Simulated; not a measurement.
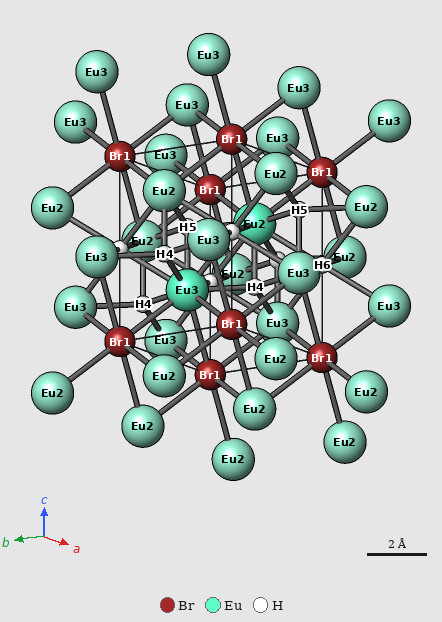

Figure 1. The structure as given in the input (ball-and-stick view of the cell of the calculation, seen at an oblique angle; neighbours outside the cell are drawn fainter; atoms are numbered from 1 in the order of the input). An atom can appear more than once, as a periodic image.

**Run report: Eu$_{2}$H$_{3}$Br, single-point calculation**

Eu$_{2}$H$_{3}$Br (6 atoms in the cell), computed with DFT, PBEsol, plane waves, PAW, Ueff = 3 eV on Eu f, spin-polarised.

The structure derives from a Materials Project entry. Figures and captions count atoms from 1; the log counts them from 0 in places.

Input file:
```yaml
crystal:
  lattice:
    - [4.0334602317, 0.0, 0.0]
    - [-2.0167301159, 3.4930790258, 0.0]
    - [0.0, 0.0, 6.9766188337]
  atoms:
    - { symbol: Br, position: [0.0, 0.0, 0.0] }
    - { symbol: Eu, position: [0.6666666667, 0.3333333333, 0.6930333398], spin: 7.32 }
    - { symbol: Eu, position: [0.3333333333, 0.6666666667, 0.3069666602], spin: 7.32 }
    - { symbol: H, position: [0.6666666667, 0.3333333333, 0.3524593613] }
    - { symbol: H, position: [0.3333333333, 0.6666666667, 0.6475406387] }
    - { symbol: H, position: [0.0, 0.0, 0.5] }
  symmetry: { detect: false }
basis:
  ecutwfc: 420
kpoints:
  mp_grid: { grid: [9, 9, 6] }
hamiltonian:
  xc: pbesol
  hubbard: { sites: [{ species: Eu, l: f, u_eff: 3.0 }], double_counting: fll }
scf:
  occupations: { method: methfessel_paxton, width: 0.025 }
  lower_state_search: "off"
output:
  forces: true
  eigenvalues: true
  stress: true
magnetization:
  spin_polarized: true
```

Run on 8 threads of Intel Xeon (Granite Rapids), 32 GiB of memory available, shared host.

Launch command:
```bash
dft run input.yaml --threads 8 --pin off --max-ram 14336MiB --backend cpu --events-out ev --progress --plain --runs-dir out
```

Log:
```
Br: projections on atomic orbitals take those of the free atom [Ar 3d10] 4s2 4p5, of charge +0.00 (hamiltonian.pseudopotentials.projection_atoms); the dataset's partial waves leave at most 2.8e-6 of an orbital's norm unspanned inside its sphere
Eu: projections on atomic orbitals take those of the free atom [Kr 4d10] 4f7 5s2 5p6 5d0 6s2, of charge +0.00 (hamiltonian.pseudopotentials.projection_atoms); the dataset's partial waves leave at most 1.0e-3 of an orbital's norm unspanned inside its sphere
H: projections on atomic orbitals take those of the free atom 1s1, of charge +0.00 (hamiltonian.pseudopotentials.projection_atoms); the dataset's partial waves leave at most 1.2e-11 of an orbital's norm unspanned inside its sphere
Engine: dft, x86_64-unknown-linux-gnu
Pseudopotentials: kind: paw
Pseudopotential: Br, paw, valence charge 7, recommended cutoff 420 eV (normal), Br.paw
Pseudopotential: Eu, paw, valence charge 17, recommended cutoff 420 eV (normal), Eu.paw
Pseudopotential: H, paw, valence charge 1, recommended cutoff 420 eV (normal), H.paw
Functional definition: PBEsol
  exchange = pbesol_x
  correlation = pbesol_c
Crystal: 6 atoms, lattice volume = 98.295 Å³
Basis set: ecut = 420 eV, 1943 PW (Γ), exchange–correlation on 54×54×96 points (8 copies of the dense FFT grid, shifted against one another)
Bands: 36, of which v1, the nominal top of the filled ones, is band 22 counted from 1 (21 counted from 0)
Symmetry: 1 space group operations
k-points: 244 of 486 (time reversal used)
Non-local potential: Br, projectors of the file, l = 0: 2, l = 1: 2, l = 2: 2
Non-local potential: Eu, projectors of the file, l = 0: 3, l = 1: 2, l = 2: 2, l = 3: 3
Non-local potential: H, projectors of the file, l = 0: 2, l = 1: 1
PAW form: soft (Blöchl's): semilocal exchange-correlation on the pseudo side does not see the compensation charge
PAW frozen core: Br, regenerated for the run's functional, and the local potential with it (the file was generated under x = pbe(κ = 0.804, μ = 0.2195149727645171), c = pbe(β = 0.06672455060314922))
PAW frozen core: Eu, regenerated for the run's functional, and the local potential with it (the file was generated under x = pbe(κ = 0.804, μ = 0.2195149727645171), c = pbe(β = 0.06672455060314922))
PAW one-centre angular grid: Br, 110 points (default); XC on 64 Gauss nodes
PAW one-centre angular grid: Eu, 590 points (default); XC on 64 Gauss nodes
PAW one-centre angular grid: H, 110 points (default); XC on 64 Gauss nodes
Initial density: superposition of atomic densities (chi_scale 0.1, normalization cell, long waves kept (reshape's long-wave potential 0.62 eV rms))
Starting moments: Σ|m| = 14.64 μB on 2 of 6 sites
Initial wavefunctions: pseudopotential atomic-orbital guess
Functional: x = pbesol(κ = 0.804, μ = 0.12345679012345678), c = pbesol(β = 0.046)
SCF iter   1: F=—  HF=-20118.084868 eV  |F-HF|=—  |Δ(HF+E_count)|=         —  Δρ=2.91e-1 (↑2.91e-1 ↓2.11e-1)  dr2=1.78e1  dr2_m=5.58e1  M=14.000 μB ∫|m|=14.657 μB  β_m=1.00  ethr=3.10e-3  ⟨swp⟩=6.3  Hψ=78724  notcnv=0
preconditioner: auto → Resta (q_TF=auto, 2.386 Å⁻¹)  ε∞=5.0  [insulator: Δε(μ)=0.784 eV  Ē_g=11.792 eV  σ=0.025 eV  W_gap=1.00  n_scr=22 (ndim 8)  ℏωp=23.7 eV  f_vac=0.000  D(μ)=-0.00/eV (n_scr^D=0)  ε∞_Penn≈5.0]
spin=Collinear: Resta preconditioning applied to the charge; magnetization (m = ρ↑ − ρ↓) channel mixes plain (no charge-response kernel on spin).
SCF iter   2: F=—  HF=-20104.845578 eV  |F-HF|=—  |Δ(HF+E_count)|=    1.32e1  S|Δr|=    0.00e0  Δρ=5.60e-2 (↑5.60e-2 ↓2.70e-2)  dr2=6.10e0  dr2_m=1.13e0  M=14.000 μB ∫|m|=14.342 μB  β_m=1.00  ethr=3.10e-3  ⟨swp⟩=3.5  Hψ=50566  notcnv=0  defer=1142
SCF iter   3: F=—  HF=-20107.170751 eV  |F-HF|=—  |Δ(HF+E_count)|=    2.33e0  S|Δr|=    0.00e0  Δρ=1.11e-2 (↑1.11e-2 ↓8.47e-3)  dr2=9.49e-1  dr2_m=9.43e-3  M=14.000 μB ∫|m|=14.229 μB  β_m=1.00  ethr=3.10e-3  ⟨swp⟩=5.1  Hψ=49575  notcnv=0  defer=940
SCF iter   4: F=—  HF=-20112.676521 eV  |F-HF|=—  |Δ(HF+E_count)|=    5.51e0  S|Δr|=    0.00e0  Δρ=7.38e-3 (↑7.38e-3 ↓6.11e-3)  dr2=1.63e-1  dr2_m=5.12e-3  M=14.000 μB ∫|m|=14.219 μB  β_m=1.00  ethr=2.16e-3  ⟨swp⟩=4.4  Hψ=45959  notcnv=0  defer=925
SCF iter   5: F=—  HF=-20115.748026 eV  |F-HF|=—  |Δ(HF+E_count)|=    3.07e0  S|Δr|=    0.00e0  Δρ=4.93e-3 (↑4.93e-3 ↓4.22e-3)  dr2=4.88e-2  dr2_m=1.04e-2  M=14.000 μB ∫|m|=14.204 μB  β_m=0.30  ethr=3.69e-4  ⟨swp⟩=4.7  Hψ=51402  notcnv=0  defer=983
SCF iter   6: F=—  HF=-20116.914045 eV  |F-HF|=—  |Δ(HF+E_count)|=    1.17e0  S|Δr|=    0.00e0  Δρ=5.74e-3 (↑5.74e-3 ↓3.27e-3)  dr2=1.31e-2  dr2_m=1.62e-2  M=14.000 μB ∫|m|=14.198 μB  β_m=0.30  ethr=1.11e-4  ⟨swp⟩=5.8  Hψ=49150  notcnv=0  defer=1044
SCF iter   7: F=—  HF=-20117.550649 eV  |F-HF|=—  |Δ(HF+E_count)|=   6.37e-1  S|Δr|=    0.00e0  Δρ=4.46e-3 (↑4.46e-3 ↓4.04e-3)  dr2=4.40e-2  dr2_m=3.20e-3  M=14.000 μB ∫|m|=14.205 μB  β_m=1.00  ethr=2.98e-5  ⟨swp⟩=5.4  Hψ=50616  notcnv=0  defer=1060
SCF iter   8: F=—  HF=-20117.809395 eV  |F-HF|=—  |Δ(HF+E_count)|=   2.59e-1  S|Δr|=    0.00e0  Δρ=1.10e-3 (↑1.10e-3 ↓1.02e-3)  dr2=3.34e-4  dr2_m=9.51e-4  M=14.000 μB ∫|m|=14.198 μB  β_m=0.30  ethr=2.98e-5  ⟨swp⟩=5.9  Hψ=52276  notcnv=0  defer=1084
SCF iter   9: F=—  HF=-20117.914368 eV  |F-HF|=—  |Δ(HF+E_count)|=   1.05e-1  S|Δr|=    0.00e0  Δρ=1.10e-3 (↑6.58e-4 ↓1.10e-3)  dr2=3.56e-4  dr2_m=6.09e-4  M=14.000 μB ∫|m|=14.199 μB  β_m=0.30  ethr=7.58e-7  ⟨swp⟩=2.9  Hψ=39373  notcnv=0  defer=995
Mixer restart at iter 9: flushing history
spin-set hold released at iteration 9 (site moments contracting): the magnetisation degrees of freedom join the quasi-Newton model from the next iteration; the mixer history was flushed
SCF iter  10: F=—  HF=-20117.965205 eV  |F-HF|=—  |Δ(HF+E_count)|=   5.08e-2  S|Δr|=    0.00e0  Δρ=1.02e-3 (↑7.08e-4 ↓1.02e-3)  dr2=1.40e-4  dr2_m=6.41e-4  M=14.000 μB ∫|m|=14.200 μB  β_m=0.63  ethr=7.58e-7  ⟨swp⟩=3.2  Hψ=32322  notcnv=0  defer=991
SCF iter  11: F=—  HF=-20118.016670 eV  |F-HF|=—  |Δ(HF+E_count)|=   5.15e-2  S|Δr|=    0.00e0  Δρ=3.74e-4 (↑3.00e-4 ↓3.74e-4)  dr2=1.12e-5  dr2_m=1.01e-4  M=14.000 μB ∫|m|=14.202 μB  β_m=0.79  ethr=3.17e-7  ⟨swp⟩=4.5  Hψ=47998  notcnv=0  defer=986
SCF iter  12: F=—  HF=-20118.016833 eV  |F-HF|=—  |Δ(HF+E_count)|=   1.63e-4  S|Δr|=    0.00e0  Δρ=3.97e-4 (↑3.97e-4 ↓5.78e-5)  dr2=9.41e-5  dr2_m=4.53e-5  M=14.000 μB ∫|m|=14.203 μB  β_m=0.79  ethr=2.55e-8  ⟨swp⟩=2.9  Hψ=35707  notcnv=0  defer=966
SCF iter  13: F=—  HF=-20118.016805 eV  |F-HF|=—  |Δ(HF+E_count)|=   2.79e-5  S|Δr|=    0.00e0  Δρ=1.02e-4 (↑1.02e-4 ↓4.64e-5)  dr2=1.53e-5  dr2_m=1.35e-6  M=14.000 μB ∫|m|=14.203 μB  β_m=0.66  ethr=2.55e-8  ⟨swp⟩=2.9  Hψ=35143  notcnv=0  defer=961
SCF iter  14: F=—  HF=-20118.016800 eV  |F-HF|=—  |Δ(HF+E_count)|=   5.35e-6  S|Δr|=    0.00e0  Δρ=3.07e-5 (↑3.07e-5 ↓1.43e-5)  dr2=1.48e-6  dr2_m=1.33e-7  M=14.000 μB ∫|m|=14.203 μB  β_m=0.83  ethr=2.55e-8  ⟨swp⟩=1.6  Hψ=23335  notcnv=0  defer=962
iter 15 met the thresholds in force, and the SCF goes on: an eigenvalue changes by 0.80 meV, over its tolerance of 0.50 meV (output.eigenvalues, Limitations)
SCF iter  15: F=-20118.016799 eV  HF=-20118.016799 eV  |F-HF|=3.43e-8  |Δ(HF+E_count)|=   3.60e-7  S|Δr|=    0.00e0  Δρ=2.79e-6 (↑2.79e-6 ↓2.43e-6)  dr2=2.98e-8  dr2_m=8.14e-10  M=14.000 μB ∫|m|=14.203 μB  β_m=0.78  ethr=2.27e-10  ⟨swp⟩=13.9  Hψ=115134  notcnv=0
SCF iter  16: F=-20118.016799 eV  HF=-20118.016799 eV  |F-HF|=8.73e-11  |Δ(HF+E_count)|=   4.04e-9  S|Δr|=    0.00e0  Δρ=4.08e-7 (↑3.64e-7 ↓4.08e-7)  dr2=9.79e-10  dr2_m=3.27e-11  M=14.000 μB ∫|m|=14.203 μB  ethr=6.77e-11  ⟨swp⟩=2.4  Hψ=51704  notcnv=0
SCF 1 converged in 16 iterations: F = -20118.016799 eV  dr2 = 9.79e-10
  greatest PAW one-centre occupation: 1.000 electrons in one spin orbital (limit 2), on the Eu atom at site 2 (counted from 0), in its partial waves of l = 0
```

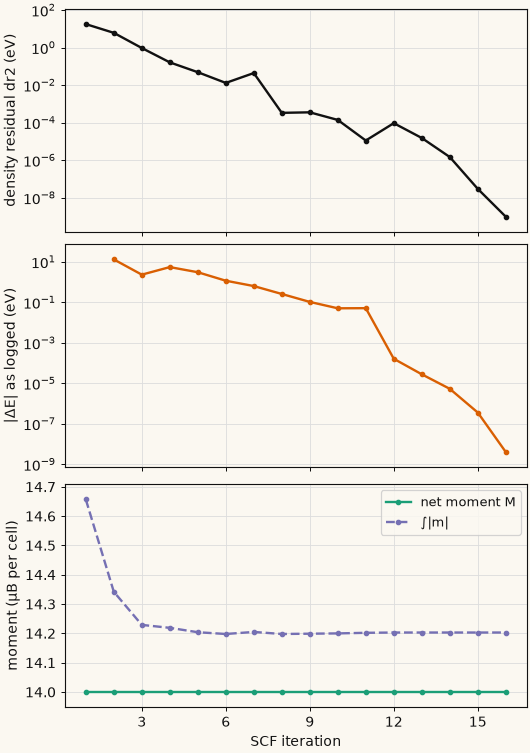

Figure 2. Convergence of the self-consistent field: density residual dr2, size of the energy change and magnetic moment against the SCF iteration. The residual falls unevenly and jumps up by a factor of two or more 2 times on the way down. The net moment stays at 14.0 μB per cell.

```
this state was not tested for a lower state beside it, because cold or Methfessel-Paxton smearing, or corrected tetrahedra, fill the levels in a way that the test cannot read (fill_not_monotonic; see scf.lower_state_search)
SCF converged after 16 iterations
an eigenvalue changed by more than its tolerance at an iteration that met the thresholds in force, so the SCF went on 1 time: the last check found none over its tolerance
Magnetization: 14.0000 μB (29.0000 up, 15.0000 down)
Absolute magnetization: 14.2034 μB (∫|ρ↑−ρ↓|, with the PAW one-centre terms)
Spin contamination: 0.0174 ħ² per cell (⟨S²⟩ above its minimum at these occupations)
Per-site moments (μB) at R_I (Å): [(-0.017266356632283947, 1.3050484940241496), (6.617239278609601, 0.9694774350125994), (6.617239399412304, 0.9694774350125992), (-0.006128492575314088, 0.9694774350125992), (-0.006128487994495023, 0.9694774350125994), (-0.015590984641830017, 1.0502531860693003)]
Free energy (F): -20118.016799 eV
Harris-Foulkes:  -20118.016799 eV  (|F-HF|=8.73e-11)
Internal energy: -20118.016799 eV  (E = F + TS)
E sigma→0 (E₀):  -20118.016799 eV
Fermi energy:    10.948397 eV
Step filling:    the computed levels leave a gap of 0.2385 eV = 9.5 smearing widths at the electron count; against every level under it full and every level over it empty, smearing changes F+E_penalty+E_count by +4.44e-12 meV and its σ→0 estimate by -4.71e-11 meV
--- Per-component energies (eV) ---
  E_band       = -34.544119
  E_kinetic    = 879.111182
  E_local      = -4382.880654  (includes V_loc(G=0)·N_el)
  E_nonlocal   = 1034.367326
  E_hartree    = 1734.189891
  E_xc         = -641.373184
  E_vxc        = -545.145161  (∫ρ·V_xc dr)
  E_hubbard    = 0.232068  (on-site DFT+U / exact-exchange correction)
  E_vhub       = -20.416868  (the Hubbard potential's part of the band-sum identity)
  E_paw        = -14783.620907  (= ΣΔE_a)
  E_vpaw       = -467.956262  (= ΣTr[D̂ρ^β])
  E_aug_tail   = -0.003319  (compensation charges beyond the density's cutoff)
  E_ewald      = -3959.305135
  E_core_change = 1.265933  (= ΣΔE_core)
  E_smearing   = 0.000000  (= −TS)
  E_closure    = 0.000000  (closes the sum)
  Σ components = -20118.016799   (vs F -20118.016799, Δ=0.00e0)
--- Forces (eV/Å), atoms counted from 1 ---
  atom   1  Br     0.00000005     0.00000002    -0.00000010
  atom   2  Eu     0.00000001     0.00000004    -0.03240176
  atom   3  Eu     0.00000004    -0.00000001     0.03240181
  atom   4  H     -0.00000000     0.00000001     0.00635369
  atom   5  H      0.00000001    -0.00000001    -0.00635371
  atom   6  H     -0.00000000    -0.00000000    -0.00000002
  max |Σ_I F_I| component: 9.69e-8 eV/Å
--- Stress (GPa, compression-positive) ---
       -0.605827       0.000000       0.000000
        0.000000      -0.605827       0.000000
        0.000000       0.000000      -0.543391
  P = ⅓ Tr σ = -0.5850 GPa (-5.850 kbar)
--- Band table (eV; the first three rows and the last of 488) ---
  k-point 0 ↑: bands = ["-30.6620", "-30.6043", "-10.0041", "-9.4110", "-9.4110", "-9.3860", "-9.3012", "-9.3012", "-6.8184", "3.8579", "3.8756", "5.6530", "5.6530", "6.2518", "8.1996", "9.1275", "9.1275", "9.1303", "9.1303", "9.1391", "9.1520", "9.2306", "9.2306", "9.3428", "9.3570", "9.3751", "9.3751", "9.4907", "10.6150", "11.5823", "11.5823", "11.6837", "11.8062", "11.8062", "13.1118", "13.1118"]
  k-point 1 ↑: bands = ["-30.6617", "-30.6046", "-9.9775", "-9.4245", "-9.4108", "-9.4108", "-9.3013", "-9.3013", "-6.8011", "3.3575", "4.4727", "5.6488", "5.6488", "6.2044", "8.2046", "9.1187", "9.1187", "9.1390", "9.1390", "9.1440", "9.1460", "9.2438", "9.2438", "9.3429", "9.3499", "9.3499", "9.3569", "9.4474", "10.6450", "11.5417", "11.5417", "11.6883", "11.8975", "11.8975", "13.1392", "13.2832"]
  k-point 2 ↑: bands = ["-30.6612", "-30.6051", "-9.9104", "-9.5149", "-9.4105", "-9.4105", "-9.3015", "-9.3015", "-6.7672", "3.0193", "5.0706", "5.6405", "5.6405", "6.0477", "8.2148", "9.1064", "9.1064", "9.1251", "9.1551", "9.1607", "9.1607", "9.2656", "9.2656", "9.2979", "9.2979", "9.3430", "9.3568", "9.3682", "10.7393", "11.4097", "11.4097", "11.5523", "12.2370", "12.2370", "12.8128", "13.6214"]
  k-point 243 ↓: bands = ["-27.5402", "-27.5082", "-7.8544", "-7.6286", "-7.3370", "-7.1751", "-7.0927", "-7.0339", "-6.3385", "4.1430", "4.7526", "5.2386", "6.0023", "6.5995", "7.1099", "12.0881", "12.4917", "12.8396", "13.8137", "14.2488", "15.2507", "15.4423", "15.8811", "16.2065", "16.4391", "16.4983", "16.6149", "16.7442", "16.7926", "16.8425", "16.8589", "16.8878", "16.9069", "16.9474", "16.9798", "16.9976"]
Occupation matrices written to [file]
```

Results in brief:

- outcome: converged
- space group (tolerance 0.01 Å): P-3m1 (164)
- electrons treated: 44
- free energy: −20118.0168 eV
- Fermi energy: 10.948 eV
- gap on the k-point mesh: 0.24 eV
- net moment of the cell: 14.00 μB
- integrated absolute moment: 14.20 μB
- pressure: −0.59 GPa
- largest force (length of the vector): 0.032 eV/Å
- wall time: 30 s (CPU time 3.6 min)
- peak memory: 1.8 GiB

Notes:

The program warns: the state was not tested for a lower one. DFT+U on an f shell has many self-consistent states, and spin–orbit coupling is left out here.
